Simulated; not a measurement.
**MgF2 (P4_2/mnm): V_F-V_Mg, q = +1**

Wanted: the geometry of V_F-V_Mg at charge +1 in MgF2 (P4_2/mnm), and the states that it brings. We take a cell of 72 host atoms with 1 F and 1 Mg taken out.

Program: an electronic-structure code. Level of theory: plane-wave PAW DFT, PBEsol; relaxation and single points of a defect supercell at fixed charge in a uniform background. Results are calculated unless marked as measured.

## 1. Starting point

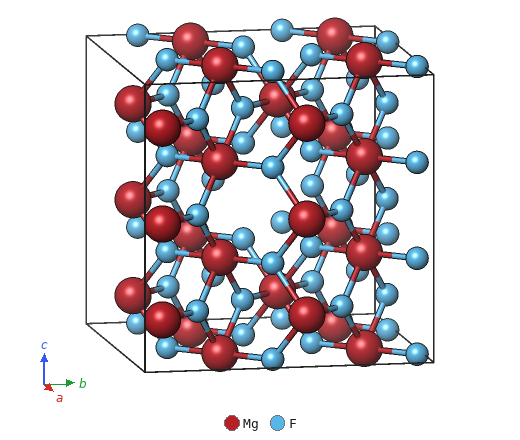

Start, viewed slightly off an axis; magnesium red, fluorine blue. Some periodic images of atoms are drawn too.

The cell holds 70 atoms: 23 Mg and 47 F. Its edges and angles: a = 9.279 Å, b = 9.279 Å, c = 9.191 Å, α = 90.0°, β = 90.0°, γ = 90.0°. It derives from MgF2 (space group P4_2/mnm). Nearest the centre at fractional (0.326, 0.674, 0.500): F31 at 2.24 Å, F26 at 2.24 Å, F27 at 2.24 Å, F33 at 2.24 Å, Mg60 at 2.75 Å, Mg66 at 2.75 Å, F28 at 2.99 Å, F32 at 3.22 Å. The cell carries charge +1.

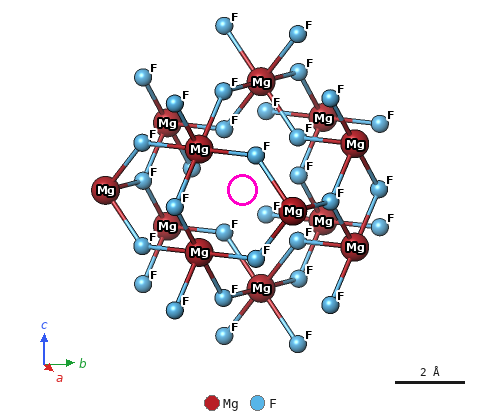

The atoms within 5 Å of the centre. A ring marks the centre wherever it is empty.

As a file:

```xyz
70
Lattice="9.2787 0.0000 0.0000 0.0000 9.2787 0.0000 0.0000 0.0000 9.1909" Properties=species:S:1:pos:R:3 pbc="T T T"
Mg    2.3197    2.3197    1.5318
Mg    0.0000    0.0000    0.0000
F     3.2315    3.2315    0.0000
F     3.7276    0.9118    1.5318
F     1.4079    1.4079    0.0000
F     0.9118    3.7276    1.5318
Mg    2.3197    2.3197    4.5955
Mg    0.0000    0.0000    3.0636
F     3.2315    3.2315    3.0636
F     3.7276    0.9118    4.5955
F     1.4079    1.4079    3.0636
F     0.9118    3.7276    4.5955
Mg    2.3197    2.3197    7.6591
Mg    0.0000    0.0000    6.1273
F     3.2315    3.2315    6.1273
F     3.7276    0.9118    7.6591
F     1.4079    1.4079    6.1273
F     0.9118    3.7276    7.6591
Mg    2.3197    6.9591    1.5318
Mg    0.0000    4.6394    0.0000
F     3.2315    7.8709    0.0000
F     3.7276    5.5512    1.5318
F     1.4079    6.0472    0.0000
F     0.9118    8.3669    1.5318
Mg    0.0000    4.6394    3.0636
F     3.2315    7.8709    3.0636
F     1.4079    6.0472    3.0636
F     0.9118    8.3669    4.5955
Mg    2.3197    6.9591    7.6591
Mg    0.0000    4.6394    6.1273
F     3.2315    7.8709    6.1273
F     3.7276    5.5512    7.6591
F     1.4079    6.0472    6.1273
F     0.9118    8.3669    7.6591
Mg    6.9591    2.3197    1.5318
Mg    4.6394    0.0000    0.0000
F     7.8709    3.2315    0.0000
F     8.3669    0.9118    1.5318
F     6.0472    1.4079    0.0000
F     5.5512    3.7276    1.5318
Mg    6.9591    2.3197    4.5955
Mg    4.6394    0.0000    3.0636
F     7.8709    3.2315    3.0636
F     8.3669    0.9118    4.5955
F     6.0472    1.4079    3.0636
F     5.5512    3.7276    4.5955
Mg    6.9591    2.3197    7.6591
Mg    4.6394    0.0000    6.1273
F     7.8709    3.2315    6.1273
F     8.3669    0.9118    7.6591
F     6.0472    1.4079    6.1273
F     5.5512    3.7276    7.6591
Mg    6.9591    6.9591    1.5318
Mg    4.6394    4.6394    0.0000
F     7.8709    7.8709    0.0000
F     8.3669    5.5512    1.5318
F     6.0472    6.0472    0.0000
F     5.5512    8.3669    1.5318
Mg    6.9591    6.9591    4.5955
Mg    4.6394    4.6394    3.0636
F     7.8709    7.8709    3.0636
F     8.3669    5.5512    4.5955
F     6.0472    6.0472    3.0636
F     5.5512    8.3669    4.5955
Mg    6.9591    6.9591    7.6591
Mg    4.6394    4.6394    6.1273
F     7.8709    7.8709    6.1273
F     8.3669    5.5512    7.6591
F     6.0472    6.0472    6.1273
F     5.5512    8.3669    7.6591
```

Screening for the image-charge correction: ε∞ = (2.03, 2.03, 2.06), ε0 = (5.73, 5.73, 4.84), from a response run on this crystal (DFPT, PBEsol) at that run's own cell.

The cell's shortest repeat is 9.2 Å.

The total moment is held at 2 μB.

## 2. Relaxation, PBEsol

Random displacements of about 0.05 Å break the site symmetry at the start, so that the relaxation can reach a distorted minimum if there is one. Forces are taken at one point at (¼, ¼, ¼). The cell holds 1 electron fewer than the neutral one, with a uniform background that keeps it neutral on the whole. The moment is locked at 2 μB to get this spin state; other moments, where tried, are runs of their own.

A first try with fixed occupations did not converge (100 cycles in all, 84 s). This run has a Fermi–Dirac width of 0.01 eV.

Input file qp1_M2.relax_smeared/input.yaml:

```yaml
crystal:
  lattice:
    - [4.63936861, 0.0, 0.0]
    - [0.0, 4.63936861, 0.0]
    - [0.0, 0.0, 3.06364118]
  atoms:
    - { symbol: Mg, position: [0.5, 0.5, 0.5] }
    - { symbol: Mg, position: [0.0, 0.0, 0.0] }
    - { symbol: F, position: [0.69653738, 0.69653738, 0.0] }
    - { symbol: F, position: [0.80346262, 0.19653738, 0.5] }
    - { symbol: F, position: [0.30346262, 0.30346262, 0.0] }
    - { symbol: F, position: [0.19653738, 0.80346262, 0.5] }
  supercell: [2, 2, 3]
  defects: [{ vacancy: 27 }, { vacancy: 24 }]
total_charge: 1
basis:
  ecutwfc: 420
  xc_grid: 2
hamiltonian:
  xc: pbesol
  pseudopotentials: { kind: paw, paw: { folder: soft_1 }, xc_functional: pbe }
kpoints:
  mp_grid: { grid: [1, 1, 1], shift: [0.25, 0.25, 0.25] }
magnetization:
  spin_polarized: true
  initial_magnetization: 2
  spin_locking: { lock_magnetization: hard }
scf:
  occupations: { method: fermi_dirac, width: 0.01 }
  max_iter: 100
output:
  forces: true
  charged_corrections:
    epsilon: [2.03, 2.03, 2.06]
    static_epsilon: [5.73, 5.73, 4.84]
    defect_position: [0.325866, 0.674134, 0.5]
relax:
  f_tol: 0.02
  max_steps: 80
  random_displacement: { amplitude: 0.05, seed: 3142 }
checkpoint:
  write: "../qp1_M2.relax_smeared.run"
  compress: false
  write_wavefunctions: true
  write_every: 100000
```

Run with:

```console
dft run input.yaml --threads 8 --pin off --max-ram 15073MiB --backend cpu --events-out ev --progress --plain --runs-dir out
```

Numbers of over 12 decimals in the logs are rounded to 6 here.

The log of the run:

```text
[... repeated set-up lines and file paths are left out, and long positions are rounded to six places ...]
Engine: dft, aarch64-unknown-linux-gnu
Pseudopotentials: kind: paw
Pseudopotential: Mg, paw, valence charge 10, recommended cutoff 420 eV (normal), soft_1/Mg.paw
Pseudopotential: F, paw, valence charge 7, recommended cutoff 420 eV (normal), soft_1/F.paw
Functional definition: PBEsol
  exchange = pbesol_x
  correlation = pbesol_c
Crystal: 70 atoms, lattice volume = 791.292 Å³
Basis set: ecut = 420 eV, 15483 PW (Γ), exchange–correlation on 128×128×128 points (8 copies of the dense FFT grid, shifted against one another)
Bands: 350, of which v1, the nominal top of the filled ones, is band 279 counted from 1 (278 counted from 0)
Symmetry: 1 space group operations
k-points: 1
Non-local potential: Mg, projectors of the file, l = 0: 3, l = 1: 2, l = 2: 1
Non-local potential: F, projectors of the file, l = 0: 2, l = 1: 2, l = 2: 1
PAW form: soft (Blöchl's): semilocal exchange-correlation on the pseudo side does not see the compensation charge
PAW frozen core: Mg, regenerated for the run's functional, and the local potential with it (the file was generated under x = pbe(κ = 0.804, μ = 0.219515), c = pbe(β = 0.066725))
PAW frozen core: F, regenerated for the run's functional, and the local potential with it (the file was generated under x = pbe(κ = 0.804, μ = 0.219515), c = pbe(β = 0.066725))
PAW one-centre angular grid: Mg, 110 points (default); XC on 64 Gauss nodes
PAW one-centre angular grid: F, 110 points (default); XC on 64 Gauss nodes
Initial density: superposition of atomic densities (chi_scale 0.1, normalization cell, long waves kept (reshape's long-wave potential 0.51 eV rms))
Starting moments: Σ|m| = 2 μB on 70 of 70 sites
Initial wavefunctions: pseudopotential atomic-orbital guess
Functional: x = pbesol(κ = 0.804, μ = 0.123457), c = pbesol(β = 0.046)
SCF iter   1: F=—  HF=-81737.026342 eV  |F-HF|=—  |Δ(HF+E_count)|=         —  Δρ=7.23e-2 (↑5.53e-2 ↓7.23e-2)  dr2=9.29e1  dr2_m=2.89e0  M=2.000 μB ∫|m|=2.149 μB  β_m=0.30  ethr=3.10e-3  ⟨swp⟩=6.0  Hψ=2708  notcnv=0  defer=40
preconditioner: auto → Resta (q_TF=auto, 2.574 Å⁻¹)  ε∞=3.0  [insulator: Δε(μ)=0.209 eV  Ē_g=17.958 eV  σ=0.010 eV  W_gap=1.00  n_scr=250 (ndim 8)  ℏωp=25.5 eV  f_vac=0.020  D(μ)=0.01/eV (n_scr^D=0)  ε∞_Penn≈3.0]
spin=Collinear: Resta preconditioning applied to the charge; magnetization (m = ρ↑ − ρ↓) channel mixes plain (no charge-response kernel on spin).
SCF iter   2: F=—  HF=-81720.143466 eV  |F-HF|=—  |Δ(HF+E_count)|=    1.69e1  Δρ=5.02e-2 (↑3.42e-2 ↓5.02e-2)  dr2=4.41e1  dr2_m=1.88e0  M=2.000 μB ∫|m|=2.158 μB  β_m=0.39  ethr=3.10e-3  ⟨swp⟩=2.0  Hψ=1330  notcnv=0  defer=130
SCF iter   3: F=—  HF=-81713.623674 eV  |F-HF|=—  |Δ(HF+E_count)|=    6.52e0  Δρ=4.22e-2 (↑2.16e-2 ↓4.22e-2)  dr2=2.77e1  dr2_m=2.10e0  M=2.000 μB ∫|m|=2.164 μB  β_m=0.47  ethr=3.10e-3  ⟨swp⟩=2.0  Hψ=1183  notcnv=0  defer=130
SCF iter   4: F=—  HF=-81713.474504 eV  |F-HF|=—  |Δ(HF+E_count)|=   1.49e-1  Δρ=5.66e-2 (↑1.52e-2 ↓5.66e-2)  dr2=3.81e1  dr2_m=4.20e0  M=2.000 μB ∫|m|=2.219 μB  β_m=0.40  ethr=3.10e-3  ⟨swp⟩=2.0  Hψ=1192  notcnv=0  defer=130
SCF iter   5: F=—  HF=-81709.414900 eV  |F-HF|=—  |Δ(HF+E_count)|=    4.06e0  Δρ=4.03e-2 (↑6.00e-3 ↓4.03e-2)  dr2=1.86e1  dr2_m=2.76e0  M=2.000 μB ∫|m|=2.213 μB  β_m=0.44  ethr=3.10e-3  ⟨swp⟩=2.5  Hψ=1193  notcnv=0  defer=127
SCF iter   6: F=—  HF=-81709.460472 eV  |F-HF|=—  |Δ(HF+E_count)|=   4.56e-2  Δρ=3.55e-2 (↑6.76e-3 ↓3.55e-2)  dr2=1.48e1  dr2_m=1.96e0  M=2.000 μB ∫|m|=2.211 μB  β_m=0.39  ethr=3.10e-3  ⟨swp⟩=2.0  Hψ=1194  notcnv=0  defer=127
SCF iter   7: F=—  HF=-81709.448092 eV  |F-HF|=—  |Δ(HF+E_count)|=   1.24e-2  Δρ=4.53e-2 (↑4.85e-3 ↓4.53e-2)  dr2=2.33e1  dr2_m=3.28e0  M=2.000 μB ∫|m|=2.255 μB  β_m=0.27  ethr=2.66e-3  ⟨swp⟩=3.0  Hψ=777  notcnv=0  defer=127
SCF iter   8: F=—  HF=-81709.146352 eV  |F-HF|=—  |Δ(HF+E_count)|=   3.02e-1  Δρ=3.90e-2 (↑3.74e-3 ↓3.90e-2)  dr2=1.60e1  dr2_m=2.53e0  M=2.000 μB ∫|m|=2.221 μB  β_m=0.33  ethr=2.66e-3  ⟨swp⟩=2.0  Hψ=586  notcnv=0  defer=127
SCF iter   9: F=—  HF=-81709.216243 eV  |F-HF|=—  |Δ(HF+E_count)|=   6.99e-2  Δρ=4.45e-2 (↑2.99e-3 ↓4.45e-2)  dr2=2.21e1  dr2_m=3.29e0  M=2.000 μB ∫|m|=2.261 μB  β_m=0.38  ethr=2.66e-3  ⟨swp⟩=2.0  Hψ=815  notcnv=0  defer=127
SCF iter  10: F=—  HF=-81708.641045 eV  |F-HF|=—  |Δ(HF+E_count)|=   5.75e-1  Δρ=2.22e-2 (↑1.79e-3 ↓2.22e-2)  dr2=5.61e0  dr2_m=8.85e-1  M=2.000 μB ∫|m|=2.201 μB  β_m=0.43  ethr=2.66e-3  ⟨swp⟩=2.5  Hψ=581  notcnv=0  defer=127
SCF iter  11: F=—  HF=-81708.523444 eV  |F-HF|=—  |Δ(HF+E_count)|=   1.18e-1  Δρ=3.33e-2 (↑2.76e-3 ↓3.33e-2)  dr2=1.26e1  dr2_m=1.94e0  M=2.000 μB ∫|m|=2.213 μB  β_m=0.34  ethr=1.01e-3  ⟨swp⟩=2.5  Hψ=711  notcnv=0  defer=127
SCF iter  12: F=—  HF=-81708.225706 eV  |F-HF|=—  |Δ(HF+E_count)|=   2.98e-1  Δρ=1.27e-2 (↑1.43e-3 ↓1.27e-2)  dr2=1.25e0  dr2_m=2.81e-1  M=2.000 μB ∫|m|=2.126 μB  β_m=0.36  ethr=1.01e-3  ⟨swp⟩=2.5  Hψ=706  notcnv=0  defer=127
SCF iter  13: F=—  HF=-81708.194698 eV  |F-HF|=—  |Δ(HF+E_count)|=   3.10e-2  Δρ=8.79e-3 (↑1.05e-3 ↓8.79e-3)  dr2=6.59e-1  dr2_m=1.45e-1  M=2.000 μB ∫|m|=2.118 μB  β_m=0.34  ethr=2.24e-4  ⟨swp⟩=2.0  Hψ=583  notcnv=0  defer=127
SCF iter  14: F=—  HF=-81708.223379 eV  |F-HF|=—  |Δ(HF+E_count)|=   2.87e-2  Δρ=1.42e-2 (↑6.39e-4 ↓1.42e-2)  dr2=1.62e0  dr2_m=3.61e-1  M=2.000 μB ∫|m|=2.133 μB  β_m=0.38  ethr=1.18e-4  ⟨swp⟩=3.0  Hψ=742  notcnv=0  defer=127  recentre
SCF iter  15: F=—  HF=-81708.207097 eV  |F-HF|=—  |Δ(HF+E_count)|=   1.63e-2  Δρ=9.26e-3 (↑5.93e-4 ↓9.26e-3)  dr2=7.28e-1  dr2_m=1.48e-1  M=2.000 μB ∫|m|=2.120 μB  β_m=0.30  ethr=1.18e-4  ⟨swp⟩=2.0  Hψ=820  notcnv=0  defer=127
SCF iter  16: F=—  HF=-81708.194235 eV  |F-HF|=—  |Δ(HF+E_count)|=   1.29e-2  Δρ=7.43e-3 (↑6.08e-4 ↓7.43e-3)  dr2=4.53e-1  dr2_m=9.66e-2  M=2.000 μB ∫|m|=2.118 μB  β_m=0.27  ethr=1.18e-4  ⟨swp⟩=3.0  Hψ=595  notcnv=0  defer=127
SCF iter  17: F=—  HF=-81708.184046 eV  |F-HF|=—  |Δ(HF+E_count)|=   1.02e-2  Δρ=5.63e-3 (↑3.82e-4 ↓5.63e-3)  dr2=2.47e-1  dr2_m=5.60e-2  M=2.000 μB ∫|m|=2.115 μB  β_m=0.25  ethr=8.11e-5  ⟨swp⟩=2.0  Hψ=588  notcnv=0  defer=127
SCF iter  18: F=—  HF=-81708.184428 eV  |F-HF|=—  |Δ(HF+E_count)|=   3.83e-4  Δρ=5.11e-3 (↑3.47e-4 ↓5.11e-3)  dr2=2.84e-1  dr2_m=4.55e-2  M=2.000 μB ∫|m|=2.113 μB  β_m=0.22  ethr=4.42e-5  ⟨swp⟩=2.5  Hψ=588  notcnv=0  defer=127
SCF iter  19: F=—  HF=-81708.181298 eV  |F-HF|=—  |Δ(HF+E_count)|=   3.13e-3  Δρ=3.64e-3 (↑2.72e-4 ↓3.64e-3)  dr2=1.20e-1  dr2_m=2.34e-2  M=2.000 μB ∫|m|=2.112 μB  β_m=0.17  ethr=4.42e-5  ⟨swp⟩=2.0  Hψ=586  notcnv=0  defer=127
[...]
SCF iter   5: F=—  HF=-81709.561760 eV  |F-HF|=—  |Δ(HF+E_count)|=   3.95e-4  Δρ=5.12e-4 (↑2.44e-4 ↓5.12e-4)  dr2=1.52e-3  dr2_m=4.75e-4  M=2.000 μB ∫|m|=2.128 μB  β_m=0.09  ethr=2.51e-6  ⟨swp⟩=1.0  Hψ=568  notcnv=0  defer=132
SCF iter   6: F=—  HF=-81709.561807 eV  |F-HF|=—  |Δ(HF+E_count)|=   4.76e-5  Δρ=4.76e-4 (↑1.78e-4 ↓4.76e-4)  dr2=1.61e-3  dr2_m=4.11e-4  M=2.000 μB ∫|m|=2.127 μB  β_m=0.13  ethr=2.72e-7  ⟨swp⟩=1.0  Hψ=568  notcnv=0  defer=132
SCF iter   7: F=—  HF=-81709.561824 eV  |F-HF|=—  |Δ(HF+E_count)|=   1.62e-5  Δρ=2.80e-4 (↑7.73e-5 ↓2.80e-4)  dr2=6.65e-4  dr2_m=1.38e-4  M=2.000 μB ∫|m|=2.128 μB  β_m=0.14  ethr=2.72e-7  ⟨swp⟩=2.0  Hψ=571  notcnv=0  defer=132
SCF iter   8: F=—  HF=-81709.561869 eV  |F-HF|=—  |Δ(HF+E_count)|=   4.52e-5  Δρ=3.08e-4 (↑4.75e-5 ↓3.08e-4)  dr2=8.33e-4  dr2_m=1.69e-4  M=2.000 μB ∫|m|=2.128 μB  β_m=0.10  ethr=1.19e-7  ⟨swp⟩=1.0  Hψ=568  notcnv=0  defer=132
SCF iter   9: F=—  HF=-81709.561855 eV  |F-HF|=—  |Δ(HF+E_count)|=   1.42e-5  Δρ=1.08e-4 (↑4.59e-5 ↓1.08e-4)  dr2=9.31e-5  dr2_m=2.13e-5  M=2.000 μB ∫|m|=2.128 μB  β_m=0.28  ethr=1.19e-7  ⟨swp⟩=1.0  Hψ=568  notcnv=0  defer=132
SCF iter  10: F=—  HF=-81709.563657 eV  |F-HF|=—  |Δ(HF+E_count)|=   1.80e-3  Δρ=1.10e-4 (↑1.96e-5 ↓1.10e-4)  dr2=1.07e-4  dr2_m=2.05e-5  M=2.000 μB ∫|m|=2.128 μB  β_m=0.28  ethr=1.67e-8  ⟨swp⟩=1.5  Hψ=569  notcnv=0  defer=132
SCF iter  11: F=—  HF=-81709.563656 eV  |F-HF|=—  |Δ(HF+E_count)|=   1.00e-6  Δρ=5.29e-5 (↑1.02e-5 ↓5.29e-5)  dr2=2.38e-5  dr2_m=4.84e-6  M=2.000 μB ∫|m|=2.128 μB  β_m=0.37  ethr=1.67e-8  ⟨swp⟩=1.0  Hψ=568  notcnv=0  defer=132
SCF iter  12: F=—  HF=-81709.563656 eV  |F-HF|=—  |Δ(HF+E_count)|=   2.53e-7  Δρ=2.34e-5 (↑4.13e-6 ↓2.34e-5)  dr2=4.63e-6  dr2_m=9.03e-7  M=2.000 μB ∫|m|=2.128 μB  β_m=0.33  ethr=4.26e-9  ⟨swp⟩=1.0  Hψ=568  notcnv=0  defer=132
SCF iter  13: F=—  HF=-81709.563656 eV  |F-HF|=—  |Δ(HF+E_count)|=   2.26e-7  Δρ=4.27e-5 (↑2.60e-6 ↓4.27e-5)  dr2=1.40e-5  dr2_m=3.23e-6  M=2.000 μB ∫|m|=2.128 μB  β_m=0.22  ethr=8.30e-10  ⟨swp⟩=1.0  Hψ=568  notcnv=0  defer=132  recentre
SCF iter  14: F=—  HF=-81709.563656 eV  |F-HF|=—  |Δ(HF+E_count)|=   1.23e-7  Δρ=2.22e-5 (↑2.42e-6 ↓2.22e-5)  dr2=4.46e-6  dr2_m=8.48e-7  M=2.000 μB ∫|m|=2.128 μB  β_m=0.15  ethr=8.30e-10  ⟨swp⟩=1.0  Hψ=568  notcnv=0  defer=132
SCF iter  15: F=—  HF=-81709.563656 eV  |F-HF|=—  |Δ(HF+E_count)|=   1.10e-8  Δρ=7.69e-6 (↑1.28e-6 ↓7.69e-6)  dr2=4.96e-7  dr2_m=1.05e-7  M=2.000 μB ∫|m|=2.128 μB  β_m=0.12  ethr=8.00e-10  ⟨swp⟩=1.0  Hψ=568  notcnv=0  defer=132
SCF iter  16: F=-81709.563656 eV  HF=-81709.563656 eV  |F-HF|=1.54e-8  |Δ(HF+E_count)|=   1.76e-8  Δρ=1.49e-6 (↑1.09e-6 ↓1.49e-6)  dr2=2.73e-8  dr2_m=2.44e-9  M=2.000 μB ∫|m|=2.128 μB  ethr=1.79e-11  ⟨swp⟩=2.0  Hψ=1650  notcnv=0
SCF 5 converged in 16 iterations: F = -81709.563656 eV  dr2 = 2.73e-8
relax step   5: F+E_penalty+E_count = -81709.56365637 eV  Δ(F+E_penalty+E_count) = -1.784e-3 eV  max|allowed force component| = 8.788e-3 eV/Å  Δτ_max = 0.0149 Å  (16 SCF iters, accepted)
NSCF: frozen V_eff on 1 k-points
the band table was solved once a step of the walk had ended and its energy, with any forces and stress, was formed, with the checks that follow a solve (2693 applications of the Hamiltonian). They found nothing against the state; [...]
SCF converged after 16 iterations
Stability checked in part: among states of this total moment the steps that led to this state did not find it unstable. No probe was made; neither looks for a lower state of another moment (fixed_total_moment; see scf.lower_state_search)
Magnetization: 2.0000 μB (280.0000 up, 278.0000 down)
Absolute magnetization: 2.1283 μB (∫|ρ↑−ρ↓|, with the PAW one-centre terms)
Spin contamination: 0.0022 ħ² per cell (⟨S²⟩ above its minimum at these occupations)
Per-site moments (μB) at R_I (Å): [(-0.000176112, 0.816075), (-0.000163426, 0.824298), (0.00953639, 0.818780), [... 67 left out ...]
Free energy (F): -81709.563656 eV
Harris-Foulkes:  -81709.563656 eV  (|F-HF|=1.54e-8)
Internal energy: -81709.555729 eV  (E = F + TS)
E sigma→0 (E₀):  -81709.559693 eV
Entropy (-TS):   -0.007928 eV (-0.113 meV/atom)
Fermi energy:    1.748965 (↑ 5.356529, ↓ 1.748963) eV
--- Per-component energies (eV) ---
  E_band       = -9725.466465
  E_kinetic    = 10953.077060
  E_local      = -66595.329889  (includes V_loc(G=0)·N_el)
  E_nonlocal   = 8604.249266
  E_hartree    = 23556.753097
  E_xc         = -4190.207161
  E_vxc        = -5411.565371  (∫ρ·V_xc dr)
  E_paw        = -15980.989552  (= ΣΔE_a)
  E_vpaw       = -4389.442403  (= ΣTr[D̂ρ^β])
  E_aug_tail   = 0.028802  (compensation charges beyond the density's cutoff)
  E_ewald      = -38060.485990
  E_core_change = 3.348639  (= ΣΔE_core)
  E_smearing   = -0.007928  (= −TS)
  E_closure    = 0.000000  (closes the sum)
  E_deformation_potential = 12.411499  (in the stress; not in F)
  Σ components = -81709.563656   (vs F -81709.563656, Δ=0.00e0)
--- Forces (eV/Å), atoms counted from 1 ---
  atom   1  Mg    -0.00123843     0.00186506     0.00251891
  atom   2  Mg    -0.00179579     0.00121753     0.00238051
  [... 16 atoms left out ...]
  atom  19  Mg     0.00172401    -0.00240964    -0.00002168
  [... 2 atoms left out ...]
  atom  22  F     -0.00266911     0.00006202    -0.00041371
  [... 3 atoms left out ...]
  atom  26  F      0.00058063    -0.00295555     0.00336654
  atom  27  F      0.00413004    -0.00184884     0.00575005
  atom  28  F     -0.00807258     0.00585261    -0.00155564
  [... 2 atoms left out ...]
  atom  31  F      0.00053565    -0.00243470    -0.00298213
  atom  32  F     -0.00290369     0.00093610     0.00235138
  atom  33  F      0.00210252    -0.00292933    -0.00264817
  [... 26 atoms left out ...]
  atom  60  Mg     0.00297948    -0.00027127     0.00021102
  [... 5 atoms left out ...]
  atom  66  Mg     0.00205898     0.00063691     0.00291398
  [... 4 atoms left out ...]
  max |Σ_I F_I| component: 1.58e-4 eV/Å
--- Charged-cell corrections in eV (Makov–Payne, q = +1.000 e, ε = [5.730, 5.730, 4.840]) ---
  F (periodic)     = -81709.563656  (uncorrected; the corrections below are reported, never added to it)
  E_corr1          = +0.406973  (monopole, q²α_M/2ε̄L, of the cell on which ε is isotropic)
  F Makov-Payne    = -81709.156684  (F + E_corr1; no measured alignment; for a localised charge, not one spread in a band: unchecked)
  no potential alignment in this run, which stands beside a crystal: run the host's input off dft write-host-input, and read the two finished runs by dft place-levels (neither reads a slab, a wire or a sheet, whose cell leaves a vacuum)
--- Band table (eV) ---
  k-point 0 ↑: bands = ["-69.1361", "-69.1357", "-68.7363", "-68.6367", [... 342 left out ...] "17.4170", "17.4763", "17.5064", "17.5429"]
  k-point 0 ↓: bands = ["-69.1362", "-69.1358", "-68.7363", "-68.6370", [... 342 left out ...] "17.4350", "17.4867", "17.5178", "17.5570"]
--- Relaxed structure (5 steps of the walk, 5 accepted, 0 SCFs on fresh bases) ---
  F+E_penalty+E_count = -81709.56365637 eV   max|allowed force component| = 8.788e-3 eV/Å
  atoms:
    - { symbol: Mg, position: [0.248994, 0.251553, 0.166891] }
    - { symbol: Mg, position: [0.001458, -0.001964, -5.968545571752859e-6] }
    [... 16 atoms left out ...]
    - { symbol: Mg, position: [0.250545, 0.748869, 0.168371] }
    [... 2 atoms left out ...]
    - { symbol: F, position: [0.404224, 0.595359, 0.167051] }
    [... 3 atoms left out ...]
    - { symbol: F, position: [0.362895, 0.846279, 0.317898] }
    - { symbol: F, position: [0.154689, 0.635974, 0.318754] }
    - { symbol: F, position: [0.097916, 0.901715, 0.500039] }
    [... 2 atoms left out ...]
    - { symbol: F, position: [0.363507, 0.844816, 0.681195] }
    - { symbol: F, position: [0.404229, 0.595346, 0.832846] }
    - { symbol: F, position: [0.153278, 0.636726, 0.681969] }
    [... 26 atoms left out ...]
    - { symbol: Mg, position: [0.509614, 0.489871, 0.318715] }
    [... 5 atoms left out ...]
    - { symbol: Mg, position: [0.509608, 0.489790, 0.681202] }
    [... 4 atoms left out ...]
```

Wall time 2 min (8 threads of Arm Neoverse V2, shared host); peak memory 3.1 GiB.

(Part 1 of 2 ends here.)

[Logs are printed without paths, hosts, clocks, repeated set-up lines and the standing remarks that a program may print on its own settings, such as how far it seeks lower states.]

[Hosts, paths, dates, database ids (printed as entryN), source tags and the programs' standing remarks are cut or masked in the printed files.]

[A defect's name tells the site on which it was built; relaxed atoms can leave that site.]

[For some hosts the program warned that the k-mesh of the response run may be too coarse for force constants and the static dielectric constant; such warnings are not shown here.]
